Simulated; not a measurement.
# MgF2 (P4_2/mnm): Ca_Mg, q = −1, part 2 of 2

How does the lattice of MgF2 (P4_2/mnm) respond to Ca_Mg at charge −1, and which states lie at the filling edge? The model is a cell of 72 host atoms with 1 Mg taken out and 1 Ca put in.

Plane-wave PAW DFT, PBEsol; relaxation and single points of a defect supercell at fixed charge in a uniform background.

So far: Set-up; Relaxing the atoms, PBEsol.

## Step 3: Single point

Level of this step: plane-wave PAW DFT, PBEsol; single point of a charged defect supercell on the structure relaxed with PBEsol; PAW set soft_1.

Defect states can disperse in a cell of this size, so the energy is taken again at a 2×2×2 shifted mesh, on the relaxed structure. This run also reports how far each state near the gap is spread, and the spin density at the nuclei.

The sampling is now a 2×2×2 shifted mesh.

qm1_M1.point/input.yaml reads:

```yaml
crystal:
  checkpoint: "../qm1_M1.relax.run"
  host: checkpoint
total_charge: -1
basis:
  ecutwfc: 420
  xc_grid: 2
hamiltonian:
  xc: pbesol
  pseudopotentials: { kind: paw, paw: { folder: soft_1 }, xc_functional: pbe }
kpoints:
  mp_grid: { grid: [2, 2, 2], shift: [0.5, 0.5, 0.5] }
magnetization:
  spin_polarized: true
  initial_magnetization: 1
  spin_locking: { lock_magnetization: hard }
scf:
  occupations: { method: fermi_dirac, width: 0.01 }
  max_iter: 60
output:
  forces: true
  eigenvalues: true
  charged_corrections:
    epsilon: [2.03, 2.03, 2.06]
    static_epsilon: [5.73, 5.73, 4.84]
    defect_position: [0.5, 0.5, 0.666667]
  eigenstates: { localisation: true }
  populations: true
  efg: {}
  band_densities: [{ bands: [v1, v1] }, { bands: [c1, c1] }]
  write_density: true
  write_potential: true
  volumetric_format: npy
  elf: true
checkpoint:
  read: "../qm1_M1.relax.run"
  write: "../qm1_M1.point.run"
  compress: false
  write_wavefunctions: false
  write_every: 100000
```

The run is started by

```console
$ dft run input.yaml --threads 4 --pin off --max-ram 7536MiB --backend cpu --events-out ev --progress --plain --runs-dir out
```

Numbers of over 12 decimals in the logs are rounded to 6 here.

The program printed:

```text
[...]
crystal.checkpoint: the structure is that of <dir>, a `relax` run, at its step 4: its result, under pbesol at a charge of -1 e; 72 atoms read, 0 with a starting moment; crystal.structure_sha256 for this input is
[...]
Crystal: 72 atoms, lattice volume = 791.292 Å³
Basis set: ecut = 420 eV, 15483 PW (Γ), exchange–correlation on 128×128×128 points (8 copies of the dense FFT grid, shifted against one another)
Bands: 361, of which v1, the nominal top of the filled ones, is band 289 counted from 1 (288 counted from 0)
Symmetry: 1 space group operations
[...]
k-points: 4 of 8 (time reversal used)
[...]
Stability of the state it starts from, as read at its close in the collinear treatment: not read negative (Ritz values of 1 − χ₀K, real part plus size of imaginary part, from 1.0 to 1.2, by its mixing steps under no symmetry); [...]
Starting moments: Σ|m| = 1 μB on 72 of 72 sites; this step starts from the density that it was given
[...]
iter 1 solved again at ethr=4.07e-8 eV; its pass at ethr=3.10e-3 eV (dr2=2.35e-4 eV) is discarded
[...]
SCF iter   5: F=-84303.231160 eV  HF=-84303.231160 eV  |F-HF|=4.18e-9  |Δ(HF+E_count)|=   1.32e-7  Δρ=8.16e-7 (↑8.16e-7 ↓8.04e-7)  dr2=2.56e-8  dr2_m=7.57e-11  M=1.000 μB ∫|m|=1.014 μB  ethr=1.73e-11  ⟨swp⟩=11.5  Hψ=18151  notcnv=0
SCF 1 converged in 5 iterations: F = -84303.231160 eV  dr2 = 2.56e-8
[...]
SCF converged after 5 iterations
Magnetization: 1.0000 μB (289.0000 up, 288.0000 down)
Absolute magnetization: 1.0143 μB (∫|ρ↑−ρ↓|, with the PAW one-centre terms)
[...]
Per-site moments (μB) at R_I (Å): [(0.00364408, 0.819763), (0.00368608, 0.815278), (0.00237116, 0.822524), [... 69 left out ...]
Free energy (F): -84303.231160 eV
[...]
Internal energy: -84303.231160 eV  (E = F + TS)
E sigma→0 (E₀):  -84303.231160 eV
Fermi energy:    9.820847 (↑ 10.386331, ↓ 6.046547) eV
[...]
--- Forces (eV/Å), atoms counted from 1 ---
  atom   1  Mg     0.00553271    -0.00118887    -0.00145943
  atom   2  Mg     0.00386501     0.00026536     0.00653791
  [... 12 atoms left out ...]
  atom  15  F     -0.00205098    -0.00070339     0.00040045
  [... 12 atoms left out ...]
  atom  28  F      0.00037196    -0.00101134     0.00417154
  [... 5 atoms left out ...]
  atom  34  F      0.00094066    -0.00137607    -0.00611938
  [... 13 atoms left out ...]
  atom  48  F     -0.00036354     0.00135272     0.00332188
  [... 2 atoms left out ...]
  atom  51  F     -0.00016913     0.00069645     0.00066945
  [... 2 atoms left out ...]
  atom  54  F      0.00143685    -0.00073352    -0.00313640
  [... 1 atom left out ...]
  atom  56  Mg    -0.00413990     0.00112781     0.00125177
  [... 5 atoms left out ...]
  atom  62  Mg    -0.00009857     0.00260902    -0.00538735
  [... 5 atoms left out ...]
  atom  68  Ca    -0.00305590     0.00099571     0.00617208
  [... 2 atoms left out ...]
  atom  71  F      0.00177923     0.00264467    -0.00182544
  [... 1 atom left out ...]
  max |Σ_I F_I| component: 5.25e-6 eV/Å
--- PAW observables at the nuclei: V_zz in 10²¹ V/m², potentials from the cell's mean, atoms counted from 1 ---
  [... 28 lines on atoms farther from the defect left out ...]
  atom  15  F  V_zz =    -3.574085   η = 0.7877   by run symmetry: allowed
            electrostatic potential = -735.751674 V   contact ρ = 3115.211256 e/Å³   contact ρ_s (e/Å³): all electrons +0.388726, valence +0.401959
  [... 24 lines on atoms farther from the defect left out ...]
  atom  28  F  V_zz =    +4.526325   η = 0.6928   by run symmetry: allowed
[...]
atom  34  F  V_zz =    +4.524907   η = 0.6939   by run symmetry: allowed
[...]
atom  48  F  V_zz =    +4.526762   η = 0.6930   by run symmetry: allowed
[...]
atom  51  F  V_zz =    -4.615429   η = 0.3214   by run symmetry: allowed
[...]
atom  54  F  V_zz =    +4.520731   η = 0.6954   by run symmetry: allowed
[...]
atom  56  Mg V_zz =    +0.347168   η = 0.5444   by run symmetry: allowed
[...]
atom  62  Mg V_zz =    +0.346555   η = 0.5368   by run symmetry: allowed
[...]
atom  68  Ca V_zz =    +2.833150   η = 0.0051   by run symmetry: allowed
[...]
atom  71  F  V_zz =    -3.572846   η = 0.7876   by run symmetry: allowed
[...]
F Makov-Payne    = n/a  (the rows are of the electrons' constant alone; dft place-levels tells what screens the charge)
[...]
--- Band table (eV; the first three rows and the last of 8) ---
[...]
[... further k-points left out ...]
--- Löwdin populations: 72 sites ---
  site symbol       q [e]    m [muB]
     0     Mg      8.3761     0.0313
     1     Mg      8.3759     0.0316
  [... 12 atoms left out ...]
    14      F      7.7804     0.0042
  [... 12 atoms left out ...]
    27      F      7.7795     0.0040
  [... 5 atoms left out ...]
    33      F      7.7795     0.0040
  [... 13 atoms left out ...]
    47      F      7.7795     0.0040
  [... 2 atoms left out ...]
    50      F      7.7784     0.0047
  [... 2 atoms left out ...]
    53      F      7.7795     0.0040
  [... 1 atom left out ...]
    55     Mg      8.3690     0.0244
  [... 5 atoms left out ...]
    61     Mg      8.3690     0.0244
  [... 5 atoms left out ...]
    67     Ca      8.2869     0.0411
  [... 2 atoms left out ...]
    70      F      7.7804     0.0042
  [... 1 atom left out ...]
  spilling = 0.004561 (of n_electrons = 577.000000)
--- Band densities, each state counted as filled ---
  window                                       electrons  max residual (eV)  cut levels
  bands: [v1, v1]                    1.000000 + 1.000000             1.7e-4           0
  bands: [c1, c1]                    1.000000 + 1.000000             2.4e-4           0
```

It took 3.3 min on 4 threads of Arm Neoverse V1, shared host; peak memory 5.3 GiB.

Under PBEsol at a 2×2×2 shifted mesh the largest force component on this structure is 0.01 eV/Å.

From eigenstates.tsv, first k-point; energies on the run's zero. The participation number counts the atoms that a state is spread over, of 72; bands count from 0.

```tsv
spin	band	energy (eV)	occupation	participation	largest share on	share
down	282	1.955	1.00	32.0	F69	0.06
down	283	1.960	1.00	32.3	F23	0.05
down	284	2.012	1.00	24.1	F59	0.10
down	285	2.030	1.00	34.5	F3	0.07
down	286	2.046	1.00	25.8	F21	0.07
down	287	2.238	1.00	44.0	F4	0.03
down	288	9.855	0.00	70.3	F51	0.02
down	289	11.060	0.00	55.2	F51	0.03
down	290	11.109	0.00	53.8	F65	0.03
down	291	11.159	0.00	58.4	Ca68	0.05
down	292	11.760	0.00	3.0	Ca68	0.56
up	283	1.952	1.00	32.3	F23	0.05
up	284	2.005	1.00	24.1	F59	0.10
up	285	2.022	1.00	34.2	F3	0.07
up	286	2.038	1.00	25.8	F21	0.07
up	287	2.231	1.00	44.0	F4	0.03
up	288	9.785	1.00	70.2	F51	0.02
up	289	10.992	0.00	55.1	F51	0.03
up	290	11.041	0.00	54.0	F65	0.03
up	291	11.092	0.00	58.9	Ca68	0.05
up	292	11.714	0.00	3.2	Ca68	0.55
up	293	11.959	0.00	5.3	Ca68	0.42
```

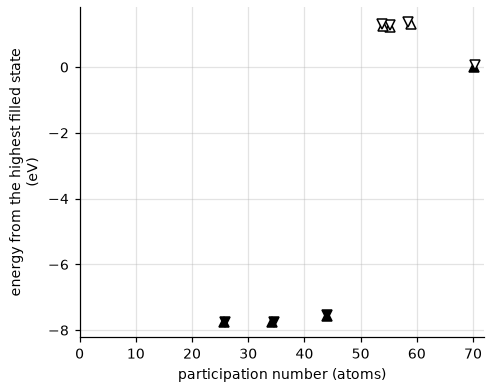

States next to the filling edge at the first k-point: energy against spread. Filled marks are occupied, open marks empty; triangles up and down are the spins.

Under PBEsol at the first k-point of a 2×2×2 shifted mesh, the highest filled state is spin up, spread over 70 of 72 atoms, and the lowest empty one, 0.07 eV above it, is spin down, spread over 70 of 72 atoms.

Löwdin populations of the atoms near the centre, and their excess over far atoms of the same element, which can also hold differences between inequivalent host sites (the log counts sites from 0):

```tsv
atom	distance from the centre (Å)	electrons	excess
Ca68	0.00	8.287	-
F71	2.15	7.780	0.000
F15	2.15	7.780	0.000
F48	2.19	7.779	-0.001
F54	2.19	7.779	-0.001
F28	2.19	7.779	-0.001
F34	2.19	7.779	-0.001
Mg62	3.12	8.369	-0.007
```

The atoms' spheres hold 0.20 of the 1 μB, none over 0.01 μB.

Isotropic hyperfine couplings from the contact spin densities (Fermi contact term with core polarisation, no dipolar part), the largest:

```tsv
atom	isotope	distance from the centre (Å)	contact spin density (e/Å³)	A (MHz)
F51	19F	3.48	0.563	350.7
F53	19F	3.48	0.562	350.1
F35	19F	3.49	0.561	349.9
F33	19F	3.49	0.560	349.4
F46	19F	5.50	0.532	331.6
F52	19F	5.50	0.532	331.4
F30	19F	5.50	0.531	331.0
F36	19F	5.50	0.530	330.7
F12	19F	4.15	0.511	318.8
F70	19F	4.15	0.511	318.5
```

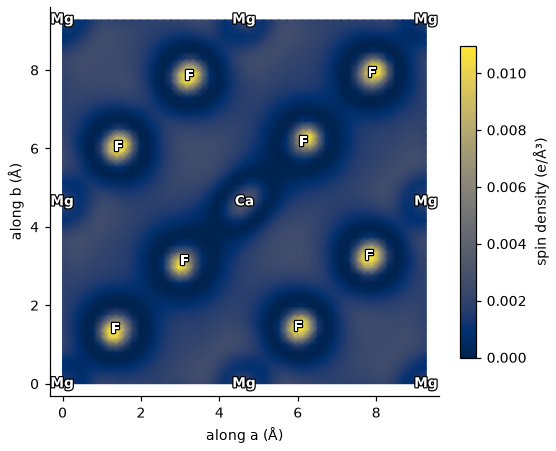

Spin density in the ab plane at fractional z = 0.667, through the centre, with atoms of Mg and F and Ca within 0.45 Å of it.

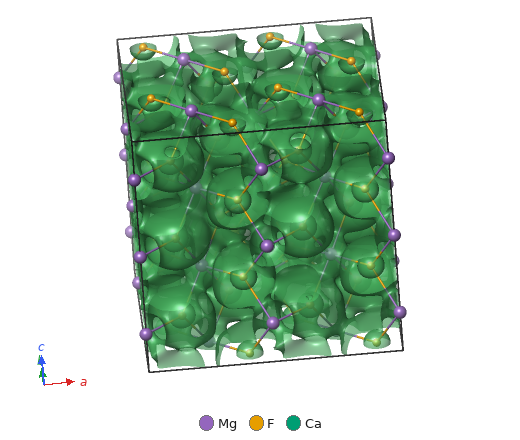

Surface of spin density = 0.0014 e/Å³, which holds about 70 % of the integral of its size.

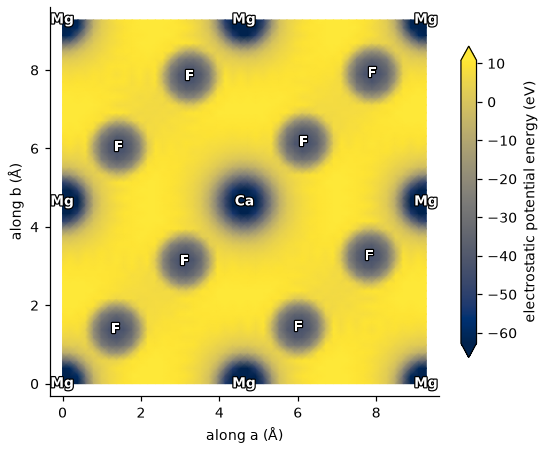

Electrostatic potential energy in the ab plane at fractional z = 0.667, through the centre, with atoms of Mg and F and Ca within 0.45 Å of it. With pseudopotentials it is smooth inside the atoms' cores, unlike the true potential.

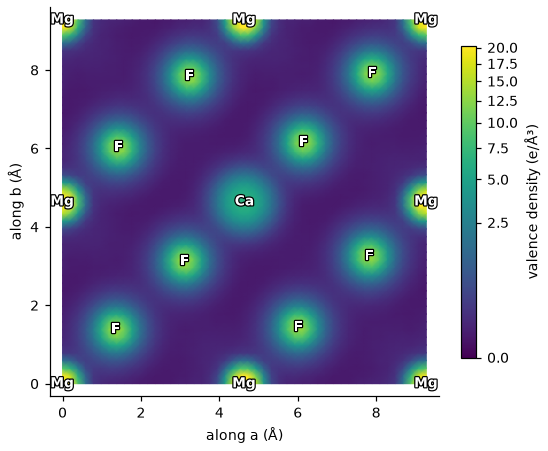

Valence density in the ab plane at fractional z = 0.667, through the centre, with atoms of Mg and F and Ca within 0.45 Å of it. It is the smooth field of the valence electrons, not physical close to the nuclei. The colour scale is stretched toward low values.

From the caveats of place-levels on the PBEsol run of this state at a 2×2×2 shifted mesh, each cut to its opening words:

- charge −1 (1 μB): it parts from the run at its places by a charge that spreads by about 3.9 Å along one vector (1.6 Å or more is wide), by its potential at epsilon [2.03, 2.03, [...]
- charge −1 (1 μB): a band-filling correction moves a carrier to the host's band edge, which changes its energy by -0.823 eV
- charge −1 (1 μB): flagged: stability check not made

## Step 4: Summary of results

```
charge                                                                 : −1
total moment                                                           : 1.00 μB, locked in the input
energy gained in the first finished relaxation of this state as set up : 2.18 eV, from the randomly displaced start
largest displacement from the ideal sites                              : 0.20 Å
neighbours of Ca68                                                     : F 2.15, F 2.15, F 2.19, F 2.19, F 2.19, F 2.19 Å
move of Ca68 off its site                                              : 0.00 Å
highest filled state at the first k-point                              : spin up, spread over 70 of 72 atoms
lowest empty state at the first k-point                                : 0.07 eV above it, spin down, spread over 70 of 72 atoms
```

**Reading.** At charge −1 the cell relaxes by 2.18 eV from its start (a figure that depends in part on that start) in its first finished relaxation; after the last one (PBEsol) atoms stand up to 0.20 Å from the ideal sites; at the first k-point the highest filled state is spread over 70 of 72 atoms and the lowest empty one lies 0.07 eV above it. place-levels (PBEsol) holds charge −1 at 1 μB, and puts (0/−1) at 6.93 eV (with band filling) above the valence top, with a gap of 6.89 eV. The energy fell by 2.178 eV from the randomly displaced start; against the sites as typed, F28 ends farthest off, by 0.20 Å, once the mean shift is taken out. Against a neutral run at the same places, place-levels reads the difference in charge as wide (3.91 Å where it is widest against the cell, wide from 1.61 Å); the carrier so read can be that of either run. Under PBEsol at a 2×2×2 shifted mesh, the place-levels run that reads this state adds a band-filling term of -0.82 eV, which it does where it finds carriers beyond a band edge of the host. Under PBEsol the spin or a carrier reads as spread out; as far as it is, those hyperfine couplings shrink as the cell grows and aren't those of a centre alone. What this leaves open: PBEsol makes the gap too small and tends to spread out bound carriers.

[Logs are printed without paths, hosts, clocks, repeated set-up lines and the standing remarks that a program may print on its own settings, such as how far it seeks lower states.]

[Hosts, paths, dates, database ids (printed as entryN), source tags and the programs' standing remarks are cut or masked in the printed files.]

[A defect's name tells the site on which it was built; relaxed atoms can leave that site.]

[For some hosts the program warned that the k-mesh of the response run may be too coarse for force constants and the static dielectric constant; such warnings are not shown here.]
